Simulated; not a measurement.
# O vacancy in BaZrO₃: how the atoms around it move

An O vacancy in BaZrO₃, a crystal with space group Pm3̄m: charge state +1, in a supercell of 39 atoms whose total spin moment was set to 1 μB. The atoms were relaxed with PBE.

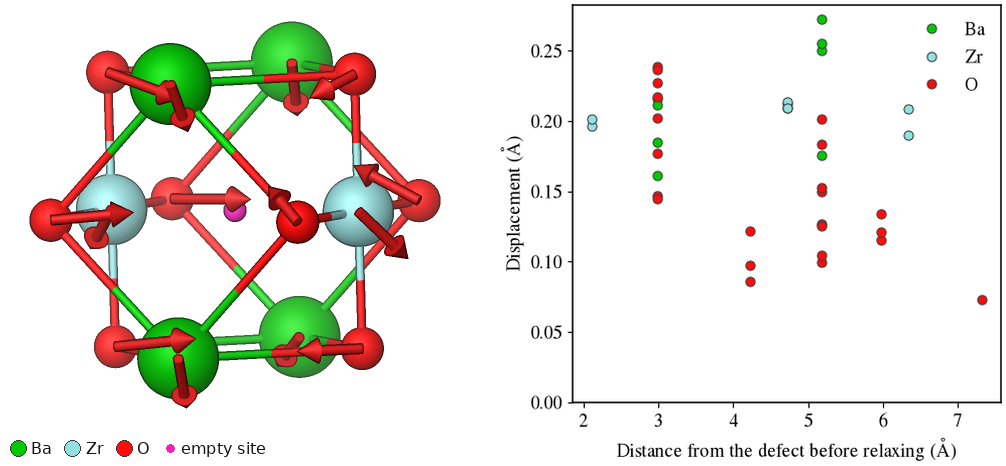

Left: the surroundings of the defect before relaxing, with arrows 6 times as long as the displacements. Right: how far each atom moves.

The nearest neighbours of the empty site are two Zr. Their distance from it grows from 2.11 to 2.22 Å on average. Most of their motion is sideways. The largest displacement is 0.27 Å; beyond 4.2 Å, half the shortest distance between a defect and its periodic image, no atom moves by more than 0.28 Å.

Measured cost: 2.8 min on 2 threads of Arm Neoverse N1, shared host (relaxation of atoms, PBE, spin-polarised, Ba8Zr8O23, 39 atoms, charge +1, k-mesh 1×1×1, cutoff 420 eV).
